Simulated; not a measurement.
# PH (triplet): one geometry, many settings at distance P1–H2 = 1.937 Å

What do other methods and options give for PH (triplet) at this geometry, and how long do they take?

The runs use an electronic-structure code, Gaussian basis; the settings change from run to run.

19 further runs of the same task are left out: 1 for a known fault of the program, 16 that didn't finish, 2 set aside as unsound or not needed.

## (1) The geometry

The geometry derives from a PBE0/def2-TZVP stationary point (not a proven minimum). One bond is set to the value named and the two fragments are kept rigid.

2 atoms, charge 0, spin multiplicity 3.

Atoms are counted from 1 here; the program's logs count them from 0.

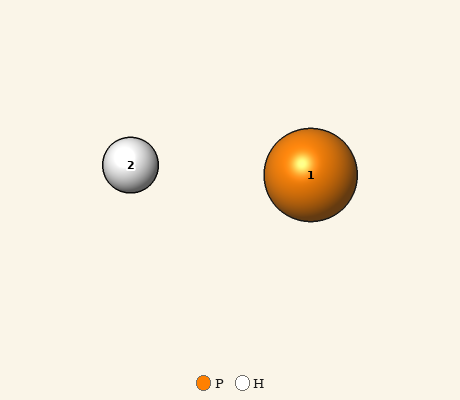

The geometry (phosphorus orange, hydrogen white); atoms are numbered from 1 in the order of the file.

Coordinates:

```tsv
atom	x (Å)	y (Å)	z (Å)
P1	0.00000	0.00000	0.00000
H2	0.00000	0.00000	1.93700
```

## (2) CASSCF(4,3)/aug-cc-pVDZ

Contents of in.yaml:

```yaml
crystal:
  periodic: [false, false, false]
  atoms:
    - {symbol: P, position_ang: [0.000000, 0.000000, 0.000000]}
    - {symbol: H, position_ang: [0.000000, 0.000000, 1.937000]}
basis:
  gaussian: {orbitals: aug-cc-pVDZ}
magnetization: {spin_polarized: false, initial_magnetization: 2}
correlation: {active_space: {window: {electrons: 4, orbitals: 3}}}
accuracy: high
output: {forces: true}
```

Run with:

```bash
$ dft run in.yaml --threads 1 --pin off --events-out ev --progress --plain --max-ram 2393MiB
```

The program printed:

```text
Functional definition: HF
  name "HF"
  cite "Fock, Z. Phys. 61, 126 (1930) doi:10.1007/BF01340294"
  parent pbe
  exchange = exact_x
  correlation = 0
612 factors; integrals over basis functions are off by at most 3.2e-9 eV
mean field evaluation 1: about -9284.9443 eV, gradient 5.3e0 eV
mean field evaluation 2: about -9284.9445 eV, gradient 5.3e0 eV
mean field evaluation 4: about -9285.3056 eV, gradient 6.4e-1 eV
mean field evaluation 8: about -9285.3100 eV, gradient 1.6e-4 eV
mean field -9285.31004497 eV, -341.2288503435 hartree, gradient 1.5e-8 eV, S^2 2.000000; 0 other end points of the search recorded, 0 dependent functions left out
reference -9285.31004497 eV, -341.2288503435 hartree; 9, 7 occupied and 27, 29 virtual orbitals, 612 factors
state -9285.31004497 eV, -341.2288503435 hartree
the calculation of the forces begins
Total energy: -9285.31004497 eV, -341.2288503435 hartree
Atom 0 at     0.000000     0.000000     0.000000 Å, force    -0.000000     0.000000     3.877072 eV/Å
Atom 1 at     0.000000     0.000000     1.937000 Å, force     0.000000    -0.000000    -3.877072 eV/Å
Dipole moment:    -0.000000    -0.000000    -0.083423 e Å
```

Wall time 1.5 s (1 thread of Intel Xeon at 2.50GHz, shared host).

From the report: 9 determinants; active occupations 2.00, 1.00, 1.00. With so small a space the active step adds no correlation: the energy is the mean field's.

## (3) CCSD on UHF/pcseg-2

Contents of in.yaml:

```yaml
crystal:
  periodic: [false, false, false]
  atoms:
    - {symbol: P, position_ang: [0.000000, 0.000000, 0.000000]}
    - {symbol: H, position_ang: [0.000000, 0.000000, 1.937000]}
basis:
  gaussian: {orbitals: pcseg-2}
magnetization: {spin_polarized: true, initial_magnetization: 2}
correlation: {method: ccsd, electrons: outside_noble_gas}
output: {forces: true}
```

Same command.

The program printed:

```text
Functional definition: HF
  name "HF"
  cite "Fock, Z. Phys. 61, 126 (1930) doi:10.1007/BF01340294"
  parent pbe
  exchange = exact_x
  correlation = 0
287 factors; integrals over basis functions are off by at most 1.3e-3 eV
mean field evaluation 1: about -9285.1308 eV, gradient 5.2e0 eV
mean field evaluation 2: about -9285.1323 eV, gradient 5.2e0 eV
mean field evaluation 4: about -9285.5027 eV, gradient 7.8e-1 eV
mean field evaluation 8: about -9285.5477 eV, gradient 3.7e-1 eV
mean field evaluation 16: about -9285.5846 eV, gradient 2.8e-6 eV
mean field evaluation 32: about -9282.6976 eV, gradient 2.3e-1 eV
mean field evaluation 64: about -9282.2130 eV, gradient 1.7e-2 eV
mean field evaluation 96: about -9281.8259 eV, gradient 8.2e-1 eV
mean field -9285.58463117 eV, -341.2389412002 hartree, gradient 2.8e-6 eV, S^2 2.225600; 2 other end points of the search recorded, 0 dependent functions left out
determinant -9285.58463117 eV, -341.2389412002 hartree, with singles and doubles -9289.05166588 eV, -341.3663523759 hartree
determinant -9282.69957220 eV, -341.1329172387 hartree, with singles and doubles -9285.84499708 eV, -341.2485094707 hartree
determinant -9282.21300066 eV, -341.1150360642 hartree, with singles and doubles -9284.84475266 eV, -341.2117511664 hartree
5 core orbitals not correlated: weight in the atoms' cores, before any rotation towards them, 1.000 or more for the frozen orbitals, at most 0.000 for the correlated occupied ones
reference -9285.58463117 eV, -341.2389412002 hartree; 4, 2 occupied and 39, 41 virtual orbitals, 287 factors
second order -2.64210396 eV of doubles, -0.00000000 eV of singles
cycle   1  -3.44247126 eV  change   -1.6e-1 eV  update   1.6e-2
cycle   2  -3.45317941 eV  change   -1.1e-2 eV  update   4.6e-3
cycle   3  -3.45614387 eV  change   -3.0e-3 eV  update   1.9e-3
cycle   4  -3.45871135 eV  change   -2.6e-3 eV  update   1.2e-3
cycle   5  -3.46046008 eV  change   -1.7e-3 eV  update   6.7e-4
cycle   6  -3.46161392 eV  change   -1.2e-3 eV  update   3.1e-4
cycle   7  -3.46175189 eV  change   -1.4e-4 eV  update   9.0e-5
cycle   8  -3.46175058 eV  change    1.3e-6 eV  update   4.2e-5
cycle   9  -3.46173421 eV  change    1.6e-5 eV  update   2.2e-5
cycle  10  -3.46172498 eV  change    9.2e-6 eV  update   1.0e-5
cycle  11  -3.46172576 eV  change   -7.8e-7 eV  update   3.4e-6
cycle  12  -3.46172548 eV  change    2.8e-7 eV  update   8.6e-7
the calculation of the forces begins
Total energy: -9289.04635665 eV, -341.3661572652 hartree
Atom 0 at     0.000000     0.000000     0.000000 Å, force     0.000000     0.000000     3.262543 eV/Å
Atom 1 at     0.000000     0.000000     1.937000 Å, force    -0.000000    -0.000000    -3.262543 eV/Å
Dipole moment:     0.000000     0.000000    -0.058671 e Å
```

Run time: 5.5 s. Hardware: 1 thread of Intel Xeon at 2.50GHz, shared host.

From the report: ⟨S²⟩ of the determinant 2.226 (pure triplet: 2.00); correlation -3.4617 eV; T1 0.054; largest double amplitude 0.13.

## (4) CASSCF(4,4)/aug-cc-pVDZ

Contents of in.yaml:

```yaml
crystal:
  periodic: [false, false, false]
  atoms:
    - {symbol: P, position_ang: [0.000000, 0.000000, 0.000000]}
    - {symbol: H, position_ang: [0.000000, 0.000000, 1.937000]}
basis:
  gaussian: {orbitals: aug-cc-pVDZ}
magnetization: {spin_polarized: false, initial_magnetization: 2}
correlation: {active_space: {window: {electrons: 4, orbitals: 4}}}
accuracy: high
scf: {lower_state_search: full}
output: {forces: true}
```

The command is unchanged.

The program printed:

```text
Functional definition: HF
  name "HF"
  cite "Fock, Z. Phys. 61, 126 (1930) doi:10.1007/BF01340294"
  parent pbe
  exchange = exact_x
  correlation = 0
612 factors; integrals over basis functions are off by at most 3.2e-9 eV
mean field evaluation 1: about -9284.9443 eV, gradient 5.3e0 eV
mean field evaluation 2: about -9284.9445 eV, gradient 5.3e0 eV
mean field evaluation 4: about -9285.3056 eV, gradient 6.4e-1 eV
mean field evaluation 8: about -9285.3100 eV, gradient 1.6e-4 eV
mean field evaluation 16: about -9269.5825 eV, gradient 1.5e1 eV
mean field evaluation 32: about -9285.3096 eV, gradient 1.8e-1 eV
mean field evaluation 64: about -9285.3100 eV, gradient 7.7e-9 eV
mean field -9285.31004497 eV, -341.2288503435 hartree, gradient 1.5e-8 eV, S^2 2.000000; 5 other end points of the search recorded, 0 dependent functions left out
reference -9285.31004497 eV, -341.2288503435 hartree; 9, 7 occupied and 27, 29 virtual orbitals, 612 factors
state -9286.24196843 eV, -341.2630978988 hartree
the calculation of the forces begins
Total energy: -9286.24196843 eV, -341.2630978988 hartree
Atom 0 at     0.000000     0.000000     0.000000 Å, force    -0.000000     0.000000     2.606625 eV/Å
Atom 1 at     0.000000     0.000000     1.937000 Å, force    -0.000000    -0.000000    -2.606625 eV/Å
Dipole moment:    -0.000000    -0.000000    -0.025239 e Å
```

It took 2.5 s on 1 thread of Intel Xeon at 2.50GHz, shared host.

From the report: 36 determinants; active occupations 1.88, 1.00, 1.00, 0.12.

## (5) MRCISD+Q(relaxed)(4,4)/def2-SVP

Contents of in.yaml:

```yaml
crystal:
  periodic: [false, false, false]
  atoms:
    - {symbol: P, position_ang: [0.000000, 0.000000, 0.000000]}
    - {symbol: H, position_ang: [0.000000, 0.000000, 1.937000]}
basis:
  gaussian: {orbitals: def2-SVP}
magnetization: {spin_polarized: false, initial_magnetization: 2}
correlation: {method: fic_mrcisd_q_relaxed, electrons: outside_noble_gas, active_space: {window: {electrons: 4, orbitals: 4}, states: [{multiplicity: 3, weights: [1, 1, 1]}, {multiplicity: 5, weights: [1]}]}}
scf: {lower_state_search: full}
```

Same command.

The program printed:

```text
Functional definition: HF
  name "HF"
  cite "Fock, Z. Phys. 61, 126 (1930) doi:10.1007/BF01340294"
  parent pbe
  exchange = exact_x
  correlation = 0
325 factors; integrals over basis functions are off by at most 2.0e-7 eV
mean field evaluation 1: about -9282.0235 eV, gradient 5.0e0 eV
mean field evaluation 2: about -9282.0243 eV, gradient 5.0e0 eV
mean field evaluation 4: about -9282.2282 eV, gradient 4.0e-1 eV
mean field evaluation 8: about -9282.2297 eV, gradient 2.8e-6 eV
mean field evaluation 16: about -9278.4045 eV, gradient 3.0e0 eV
mean field evaluation 32: about -9282.2297 eV, gradient 5.8e-5 eV
mean field evaluation 64: about -9278.4369 eV, gradient 1.7e0 eV
mean field -9282.22968701 eV, -341.1156492764 hartree, gradient 3.3e-6 eV, S^2 2.000000; 5 other end points of the search recorded, 0 dependent functions left out
reference -9282.22968701 eV, -341.1156492764 hartree; 9, 7 occupied and 14, 16 virtual orbitals, 325 factors
state -9283.01710409 eV, -341.1445863204 hartree
state -9279.48626971 eV, -341.0148305500 hartree
state -9279.48626971 eV, -341.0148305500 hartree
contracted CI cycle   1: correlation 0.00000000 eV, 0.0000000000 hartree, residual 1.08e1 eV
contracted CI cycle   2: correlation -2.37772802 eV, -0.0873798932 hartree, residual 1.67e0 eV
contracted CI cycle   3: correlation -2.43943410 eV, -0.0896475495 hartree, residual 6.29e-1 eV
contracted CI cycle   4: correlation -2.44816300 eV, -0.0899683307 hartree, residual 2.39e-1 eV
contracted CI cycle   5: correlation -2.44986083 eV, -0.0900307248 hartree, residual 9.74e-2 eV
contracted CI cycle   6: correlation -2.45013513 eV, -0.0900408052 hartree, residual 3.31e-2 eV
contracted CI cycle   7: correlation -2.45016345 eV, -0.0900418461 hartree, residual 1.08e-2 eV
contracted CI cycle   8: correlation -2.45016662 eV, -0.0900419627 hartree, residual 4.21e-3 eV
contracted CI cycle   9: correlation -2.45016700 eV, -0.0900419764 hartree, residual 1.21e-3 eV
state -9283.01710409 eV, -341.1445863204 hartree; corrected -9285.60935206 eV, -341.2398496760 hartree
contracted CI cycle   1: correlation -0.00000000 eV, -0.0000000000 hartree, residual 1.08e1 eV
contracted CI cycle   2: correlation -2.42397362 eV, -0.0890793873 hartree, residual 1.99e0 eV
contracted CI cycle   3: correlation -2.52444349 eV, -0.0927715872 hartree, residual 7.12e-1 eV
contracted CI cycle   4: correlation -2.53935830 eV, -0.0933196963 hartree, residual 3.76e-1 eV
contracted CI cycle   5: correlation -2.54507252 eV, -0.0935296901 hartree, residual 2.18e-1 eV
contracted CI cycle   6: correlation -2.54723553 eV, -0.0936091790 hartree, residual 1.74e-1 eV
contracted CI cycle   7: correlation -2.54833394 eV, -0.0936495451 hartree, residual 8.30e-2 eV
contracted CI cycle   8: correlation -2.54876995 eV, -0.0936655680 hartree, residual 6.77e-2 eV
contracted CI cycle   9: correlation -2.54890707 eV, -0.0936706071 hartree, residual 2.82e-2 eV
contracted CI cycle  10: correlation -2.54893336 eV, -0.0936715733 hartree, residual 1.13e-2 eV
contracted CI cycle  11: correlation -2.54893616 eV, -0.0936716762 hartree, residual 3.79e-3 eV
contracted CI cycle  12: correlation -2.54893644 eV, -0.0936716866 hartree, residual 1.38e-3 eV
contracted CI cycle  13: correlation -2.54893648 eV, -0.0936716880 hartree, residual 5.03e-4 eV
contracted CI cycle   1: correlation 0.00000000 eV, 0.0000000000 hartree, residual 1.08e1 eV
contracted CI cycle   2: correlation -2.42397362 eV, -0.0890793873 hartree, residual 1.99e0 eV
contracted CI cycle   3: correlation -2.52444349 eV, -0.0927715872 hartree, residual 7.12e-1 eV
contracted CI cycle   4: correlation -2.53935830 eV, -0.0933196963 hartree, residual 3.76e-1 eV
contracted CI cycle   5: correlation -2.54507252 eV, -0.0935296901 hartree, residual 2.18e-1 eV
contracted CI cycle   6: correlation -2.54723553 eV, -0.0936091790 hartree, residual 1.74e-1 eV
contracted CI cycle   7: correlation -2.54833394 eV, -0.0936495451 hartree, residual 8.30e-2 eV
contracted CI cycle   8: correlation -2.54876995 eV, -0.0936655680 hartree, residual 6.77e-2 eV
contracted CI cycle   9: correlation -2.54890707 eV, -0.0936706071 hartree, residual 2.82e-2 eV
contracted CI cycle  10: correlation -2.54893336 eV, -0.0936715733 hartree, residual 1.13e-2 eV
contracted CI cycle  11: correlation -2.54893616 eV, -0.0936716762 hartree, residual 3.79e-3 eV
contracted CI cycle  12: correlation -2.54893644 eV, -0.0936716866 hartree, residual 1.38e-3 eV
contracted CI cycle  13: correlation -2.54893648 eV, -0.0936716880 hartree, residual 5.03e-4 eV
state -9279.48626971 eV, -341.0148305500 hartree; corrected -9282.20810460 eV, -341.1148561376 hartree
state -9279.48626971 eV, -341.0148305500 hartree; corrected -9282.20810460 eV, -341.1148561376 hartree
state -9280.01793247 eV, -341.0343687962 hartree
contracted CI cycle   1: correlation 0.00000000 eV, 0.0000000000 hartree, residual 1.02e1 eV
contracted CI cycle   2: correlation -2.27659260 eV, -0.0836632349 hartree, residual 1.02e0 eV
contracted CI cycle   3: correlation -2.30062126 eV, -0.0845462720 hartree, residual 2.89e-1 eV
contracted CI cycle   4: correlation -2.30332320 eV, -0.0846455664 hartree, residual 1.42e-1 eV
contracted CI cycle   5: correlation -2.30406697 eV, -0.0846728992 hartree, residual 4.91e-2 eV
contracted CI cycle   6: correlation -2.30412675 eV, -0.0846750961 hartree, residual 1.34e-2 eV
contracted CI cycle   7: correlation -2.30413030 eV, -0.0846752268 hartree, residual 3.41e-3 eV
contracted CI cycle   8: correlation -2.30413056 eV, -0.0846752364 hartree, residual 8.10e-4 eV
state -9280.01793247 eV, -341.0343687962 hartree; corrected -9282.45473709 eV, -341.1239197144 hartree
Total energy: -9283.12007459 eV, -341.1483704164 hartree
```

Wall time 3 s (1 thread of Intel Xeon at 2.50GHz, shared host).

From the report: 10 determinants; active occupations (of the averaged states) 1.24, 1.17, 1.17, 0.42.

[end of part 1 of 2]
